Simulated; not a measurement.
# H_i (12-fold void) in MgAl2C2 (P-3m1), charge −1

Wanted: the geometry of H_i (12-fold void) at charge −1 in MgAl2C2 (P-3m1), and the states that it brings. We take a cell of 90 host atoms with 1 H put in.

Method: plane-wave PAW DFT, LDA; relaxation and single points of a defect supercell at fixed charge in a uniform background.

## (1) The structure

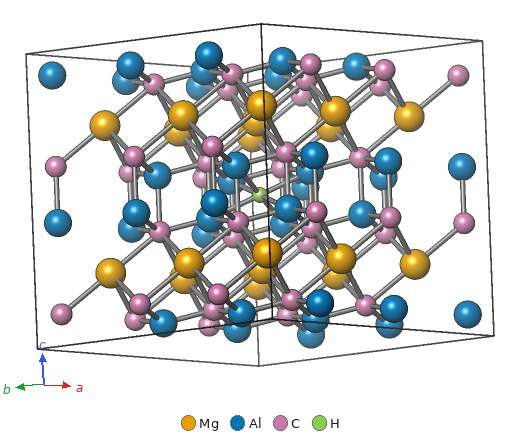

Start, viewed from a free direction; magnesium orange, aluminium blue, carbon pink, hydrogen green. Bonds to atoms that aren't drawn are left out.

The cell holds 91 atoms: 18 Mg, 36 Al, 36 C and 1 H. Its edges and angles: a = 10.041 Å, b = 10.041 Å, c = 11.411 Å, α = 90.0°, β = 90.0°, γ = 120.0°. It derives from MgAl2C2 (space group P-3m1). Nearest the centre at fractional (0.667, 0.667, 0.250): H91 at 0.00 Å, Al82 at 2.11 Å, Al83 at 2.11 Å, Al73 at 2.11 Å, Al52 at 2.11 Å, Al42 at 2.11 Å, Al43 at 2.11 Å, C85 at 2.34 Å. The cell carries charge −1.

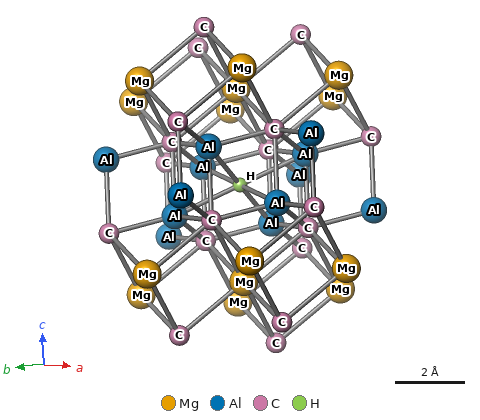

The atoms within 5 Å of the centre.

The host's dielectric constants go in as inputs: (7.46, 7.46, 8.63) for the electrons alone, (15.88, 15.88, 30.78) with the ions, computed on the host (DFPT, LDA).

The cell's shortest repeat is 10.0 Å.

## (2) Relaxation, LDA

Random displacements of about 0.05 Å break the site symmetry at the start, so that the relaxation can reach a distorted minimum if there is one. Forces are taken at the zone centre alone. The cell holds 1 electron more than the neutral one, with a uniform background that keeps it neutral on the whole.

Input file qm1.relax/input.yaml:

```yaml
crystal:
  lattice:
    - [3.34697889, 0.0, 0.0]
    - [-1.67348944, 2.89856874, 0.0]
    - [0.0, 0.0, 5.70527644]
  atoms:
    - { symbol: Mg, position: [0.0, 0.0, 0.0] }
    - { symbol: Al, position: [0.66666667, 0.33333333, 0.34951232] }
    - { symbol: Al, position: [0.33333333, 0.66666667, 0.65048768] }
    - { symbol: C, position: [0.33333333, 0.66666667, 0.26893359] }
    - { symbol: C, position: [0.66666667, 0.33333333, 0.73106641] }
  supercell: [3, 3, 2]
  defects:
    - { interstitial: { symbol: H, position: [0.666667, 0.666667, 0.25] } }
total_charge: -1
basis:
  ecutwfc: 420
  xc_grid: 2
hamiltonian:
  xc: lda
kpoints:
  mp_grid: { grid: [1, 1, 1] }
scf:
  occupations: { method: fixed }
  max_iter: 60
output:
  forces: true
  charged_corrections:
    epsilon: [7.46, 7.46, 8.63]
    static_epsilon: [15.88, 15.88, 30.78]
relax:
  f_tol: 0.02
  max_steps: 80
  random_displacement: { amplitude: 0.05, seed: 231 }
checkpoint:
  write: "../qm1.relax.run"
  compress: false
  write_wavefunctions: true
  write_every: 100000
```

Started as:

```
$ dft run input.yaml --threads 4 --pin off --max-ram 6594MiB --backend cpu --events-out ev --progress --plain --runs-dir out
```

Numbers of over 12 decimals in the logs are rounded to 6 here.

Output:

```text
[... repeated set-up lines and file paths are left out, and long positions are rounded to six places ...]
Engine: dft, aarch64-unknown-linux-gnu
Pseudopotentials: kind: paw
Pseudopotential: Mg, paw, valence charge 10, recommended cutoff 420 eV (normal), Mg.paw
Pseudopotential: Al, paw, valence charge 3, recommended cutoff 420 eV (normal), Al.paw
Pseudopotential: C, paw, valence charge 4, recommended cutoff 420 eV (normal), C.paw
Pseudopotential: H, paw, valence charge 1, recommended cutoff 420 eV (normal), H.paw
Functional definition: SPW92
  exchange = slater_x
  correlation = pw_c
Crystal: 91 atoms, lattice volume = 996.290 Å³
Basis set: ecut = 420 eV, 19551 PW (Γ), exchange–correlation on 144×144×160 points (8 copies of the dense FFT grid, shifted against one another)
Bands: 308, of which v1, the nominal top of the filled ones, is band 217 counted from 1 (216 counted from 0)
Symmetry: 1 space group operations
k-points: 1
Non-local potential: Mg, projectors of the file, l = 0: 3, l = 1: 2, l = 2: 1
Non-local potential: Al, projectors of the file, l = 0: 2, l = 1: 2, l = 2: 1
Non-local potential: C, projectors of the file, l = 0: 2, l = 1: 2, l = 2: 1
Non-local potential: H, projectors of the file, l = 0: 2, l = 1: 1
PAW form: soft (Blöchl's): semilocal exchange-correlation on the pseudo side does not see the compensation charge
PAW frozen core: Mg, regenerated for the run's functional, and the local potential with it (the file was generated under x = pbe(κ = 0.804, μ = 0.219515), c = pbe(β = 0.066725))
PAW frozen core: Al, regenerated for the run's functional, and the local potential with it (the file was generated under x = pbe(κ = 0.804, μ = 0.219515), c = pbe(β = 0.066725))
PAW frozen core: C, regenerated for the run's functional, and the local potential with it (the file was generated under x = pbe(κ = 0.804, μ = 0.219515), c = pbe(β = 0.066725))
PAW one-centre angular grid: Mg, 110 points (default); XC on 64 Gauss nodes
PAW one-centre angular grid: Al, 110 points (default); XC on 64 Gauss nodes
PAW one-centre angular grid: C, 110 points (default); XC on 64 Gauss nodes
PAW one-centre angular grid: H, 110 points (default); XC on 64 Gauss nodes
Initial density: superposition of atomic densities (neutral atoms scaled as one to the charged cell's electrons: chi_scale 0, normalization atom), corrected by the library's trained network
Initial wavefunctions: pseudopotential atomic-orbital guess
Functional: x = slater, c = lda
SCF iter   1: F=—  HF=-61447.170495 eV  |F-HF|=—  |Δ(HF+E_count)|=         —  Δρ=1.05e-2  dr2=1.86e0  ethr=1.77e-3  ⟨swp⟩=4.0  Hψ=938  notcnv=0  defer=89
preconditioner: auto → Resta (q_TF=auto, 2.375 Å⁻¹)  ε∞=4.7  [insulator: Δε(μ)=2.332 eV  Ē_g=10.472 eV  n_scr=224 (ndim 8)  ℏωp=20.0 eV  f_vac=0.000  ε∞_Penn≈4.7]
SCF iter   2: F=—  HF=-61446.621652 eV  |F-HF|=—  |Δ(HF+E_count)|=   5.49e-1  Δρ=4.40e-3  dr2=2.51e-1  ethr=4.28e-4  ⟨swp⟩=4.0  Hψ=519  notcnv=0  defer=89
SCF iter   3: F=—  HF=-61446.544548 eV  |F-HF|=—  |Δ(HF+E_count)|=   7.71e-2  Δρ=1.15e-3  dr2=1.57e-2  ethr=5.79e-5  ⟨swp⟩=3.0  Hψ=362  notcnv=0  defer=89
SCF iter   4: F=—  HF=-61446.540788 eV  |F-HF|=—  |Δ(HF+E_count)|=   3.76e-3  Δρ=4.52e-4  dr2=2.11e-3  ethr=3.61e-6  ⟨swp⟩=2.0  Hψ=426  notcnv=0  defer=89
SCF iter   5: F=—  HF=-61446.540156 eV  |F-HF|=—  |Δ(HF+E_count)|=   6.32e-4  Δρ=8.25e-5  dr2=7.76e-5  ethr=4.85e-7  ⟨swp⟩=2.0  Hψ=387  notcnv=0  defer=88
SCF iter   6: F=-61446.540138 eV  HF=-61446.540141 eV  |F-HF|=2.25e-6  |Δ(HF+E_count)|=   1.49e-5  Δρ=2.57e-5  dr2=6.13e-6  ethr=2.30e-9  ⟨swp⟩=4.0  Hψ=899  notcnv=0
SCF 1 converged in 6 iterations: F = -61446.540138 eV  dr2 = 6.13e-6
  greatest PAW one-centre occupation: 1.000 electrons in one spin orbital (limit 2), on the Mg atom at site 20 (counted from 0), in its partial waves of l = 1
relax step   1: F+E_penalty+E_count = -61446.54013836 eV  Δ(F+E_penalty+E_count) = +0.000e0 eV  max|allowed force component| = 1.914e0 eV/Å  Δτ_max = 0.0000 Å  (6 SCF iters, dr2 threshold 1.00e-5 eV, accepted)
[... the SCF cycles and remarks between the steps are left out from here to the last step ...]
relax step   2: F+E_penalty+E_count = -61448.31223598 eV  Δ(F+E_penalty+E_count) = -1.772e0 eV  max|allowed force component| = 8.840e-1 eV/Å  Δτ_max = 0.0892 Å  (5 SCF iters, dr2 threshold 1.00e-4 eV, accepted)
relax step   3: F+E_penalty+E_count = -61448.78206320 eV  Δ(F+E_penalty+E_count) = -4.698e-1 eV  max|allowed force component| = 1.567e-1 eV/Å  Δτ_max = 0.0508 Å  (5 SCF iters, dr2 threshold 4.88e-5 eV, accepted)
relax step   4: F+E_penalty+E_count = -61448.79713758 eV  Δ(F+E_penalty+E_count) = -1.507e-2 eV  max|allowed force component| = 1.840e-2 eV/Å  Δτ_max = 0.0229 Å  (5 SCF iters, dr2 threshold 1.53e-6 eV, accepted)
iter 1 solved again at ethr=6.55e-11 eV; its pass at ethr=3.10e-3 eV (dr2=2.84e-7 eV) is discarded
SCF iter   1: F=—  HF=-61448.797138 eV  |F-HF|=—  |Δ(HF+E_count)|=         —  Δρ=5.34e-6  dr2=2.84e-7  ethr=6.55e-11  ⟨swp⟩=1.0  Hψ=696  notcnv=0  defer=83
SCF iter   2: F=-61448.797138 eV  HF=-61448.797138 eV  |F-HF|=2.57e-8  |Δ(HF+E_count)|=   2.53e-8  Δρ=3.10e-6  dr2=9.94e-8  ethr=2.30e-11  ⟨swp⟩=2.0  Hψ=752  notcnv=0
SCF 5 converged in 2 iterations: F = -61448.797138 eV  dr2 = 9.94e-8
relax step   5: F+E_penalty+E_count = -61448.79713762 eV  Δ(F+E_penalty+E_count) = -4.067e-8 eV  max|allowed force component| = 1.837e-2 eV/Å  Δτ_max = 0.0000 Å  (2 SCF iters, accepted)
NSCF: frozen V_eff on 1 k-points
the search or the solves at the SCF's close may have found levels that the self-consistency loop had missed (the run counts none). By its estimate they hold under 1e-12 electrons; where the run keeps them, the occupations were computed again with them
the band table was solved once a step of the walk had ended and its energy, with any forces and stress, was formed, with the checks that follow a solve (1393 applications of the Hamiltonian). They found nothing against the state; [...]
SCF converged after 2 iterations
Free energy (F): -61448.797138 eV
Harris-Foulkes:  -61448.797138 eV  (|F-HF|=2.57e-8)
Internal energy: -61448.797138 eV  (E = F + TS)
E sigma→0 (E₀):  -61448.797138 eV
Fermi energy:    8.647686 eV
--- Per-component energies (eV) ---
  E_band       = -4838.744799
  E_kinetic    = 5637.704571
  E_local      = -32681.817835  (includes V_loc(G=0)·N_el)
  E_nonlocal   = 3108.022080
  E_hartree    = 12012.272393
  E_xc         = -3758.232706
  E_vxc        = -4000.523622  (∫ρ·V_xc dr)
  E_paw        = -24148.130129  (= ΣΔE_a)
  E_vpaw       = -926.671840  (= ΣTr[D̂ρ^β])
  E_aug_tail   = -0.001160  (compensation charges beyond the density's cutoff)
  E_ewald      = -21625.590745
  E_core_change = 6.976394  (= ΣΔE_core)
  E_smearing   = -0.000000  (= −TS)
  E_closure    = -0.000000  (closes the sum)
  E_deformation_potential = -17.858809  (in the stress; not in F)
  Σ components = -61448.797138   (vs F -61448.797138, Δ=0.00e0)
--- Forces (eV/Å), atoms counted from 1 ---
  atom   1  Mg     0.00002092    -0.00642146     0.00111207
  atom   2  Al     0.00833336    -0.00022849     0.00077758
  [... 39 atoms left out ...]
  atom  42  Al     0.00231477     0.01297531    -0.00485078
  atom  43  Al     0.01190938     0.00715508     0.00190192
  [... 8 atoms left out ...]
  atom  52  Al     0.00708541    -0.00450421    -0.00369901
  [... 2 atoms left out ...]
  atom  55  C      0.00817636     0.00085477     0.00337049
  [... 17 atoms left out ...]
  atom  73  Al    -0.01547122     0.00583282     0.00272110
  [... 8 atoms left out ...]
  atom  82  Al    -0.01090042    -0.00928022    -0.00312112
  atom  83  Al    -0.00192594    -0.01378165    -0.00096112
  atom  84  C      0.00089426    -0.00600935    -0.00433250
  atom  85  C     -0.00529307    -0.00327261     0.00245938
  [... 5 atoms left out ...]
  atom  91  H      0.00020844    -0.00039397     0.01300178
  max |Σ_I F_I| component: 9.01e-6 eV/Å
--- Charged-cell corrections in eV (Makov–Payne, q = -1.000 e, ε = [15.880, 15.880, 30.780]) ---
  F (periodic)     = -61448.797138  (uncorrected; the corrections below are reported, never added to it)
  E_corr1          = +0.103587  (monopole, q²α_M/2ε̄L, of the cell on which ε is isotropic)
  F Makov-Payne    = -61448.693550  (F + E_corr1; no measured alignment; for a localised charge, not one spread in a band: unchecked)
  no potential alignment in this run, which stands beside a crystal: run the host's input off dft write-host-input, and read the two finished runs by dft place-levels (neither reads a slab, a wire or a sheet, whose cell leaves a vacuum)
--- Band table (eV) ---
  k-point 0: bands = ["-65.7836", "-65.7810", "-65.7367", "-65.7334", [... 300 left out ...] "16.4782", "16.5746", "16.6497", "16.8068"]
--- Relaxed structure (5 steps of the walk, 5 accepted, 0 SCFs on fresh bases) ---
  F+E_penalty+E_count = -61448.79713762 eV   max|allowed force component| = 1.837e-2 eV/Å
  atoms:
    - { symbol: Mg, position: [-0.002411, -0.000702, 0.002273] }
    - { symbol: Al, position: [0.221636, 0.110798, 0.175259] }
    [... 39 atoms left out ...]
    - { symbol: Al, position: [0.558420, 0.451021, 0.176029] }
    - { symbol: Al, position: [0.450653, 0.558613, 0.324526] }
    [... 8 atoms left out ...]
    - { symbol: Al, position: [0.558400, 0.773938, 0.176036] }
    [... 2 atoms left out ...]
    - { symbol: C, position: [0.552431, 0.779910, 0.369205] }
    [... 17 atoms left out ...]
    - { symbol: Al, position: [0.773845, 0.558639, 0.324451] }
    [... 8 atoms left out ...]
    - { symbol: Al, position: [0.881435, 0.773988, 0.175988] }
    - { symbol: Al, position: [0.773756, 0.881678, 0.324488] }
    - { symbol: C, position: [0.779714, 0.893577, 0.131202] }
    - { symbol: C, position: [0.893303, 0.779949, 0.369233] }
    [... 5 atoms left out ...]
    - { symbol: H, position: [0.666093, 0.666347, 0.249912] }
```

Elapsed: 24 s, on 4 threads of Arm Neoverse V2, shared host; peak memory 1.2 GiB; 90 s of CPU time.

The steps of the relaxation:

```tsv
step	energy less that of the first step (eV)	largest force component (eV/Å)
1	0.0000	1.9138
2	-1.7721	0.8840
3	-2.2419	0.1567
4	-2.2570	0.0184
5	-2.2570	0.0184
```

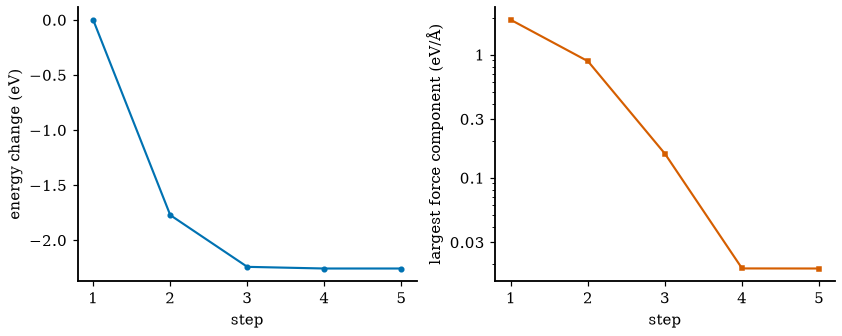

Energy and largest force along the relaxation.

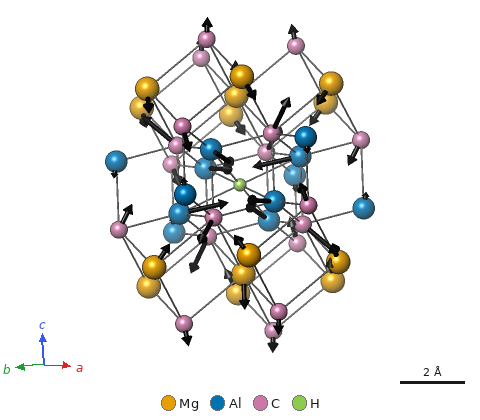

Displacements in the relaxation from the typed sites near the centre, exaggerated, the mean shift taken out; the longest in the cell stands for 0.06 Å.

The atoms that moved most (Å, from the sites as typed, ahead of the random displacement, the mean shift of all atoms taken out):

```tsv
atom	dx	dy	dz	length
Al52	0.052	-0.030	0.012	0.061
Al42	0.000	0.060	0.012	0.061
Al83	0.000	-0.060	-0.011	0.061
Al82	-0.052	-0.030	0.011	0.061
Al43	0.051	0.030	-0.011	0.060
Al73	-0.051	0.030	-0.012	0.060
C74	0.038	-0.022	-0.040	0.060
C44	-0.038	-0.022	-0.040	0.060
```

The largest force component ends at 0.0184 eV/Å, within the tolerance of 0.02 eV/Å. The energy fell by 2.26 eV, counted from the randomly displaced start.

Neighbours of H91 at the end:

```tsv
atom	distance (Å)
Al52	2.053
Al42	2.053
Al82	2.054
Al83	2.057
Al73	2.058
Al43	2.058
C84	2.396
C74	2.396
C44	2.396
C45	2.399
C55	2.399
C85	2.399
```

(Continued in part 2 of 2.)

[Logs are printed without paths, hosts, clocks, repeated set-up lines and the standing remarks that a program may print on its own settings, such as how far it seeks lower states.]

[Hosts, paths, dates, database ids (printed as entryN), source tags and the programs' standing remarks are cut or masked in the printed files.]

[A defect's name tells the site on which it was built; relaxed atoms can leave that site.]

[For some hosts the program warned that the k-mesh of the response run may be too coarse for force constants and the static dielectric constant; such warnings are not shown here.]
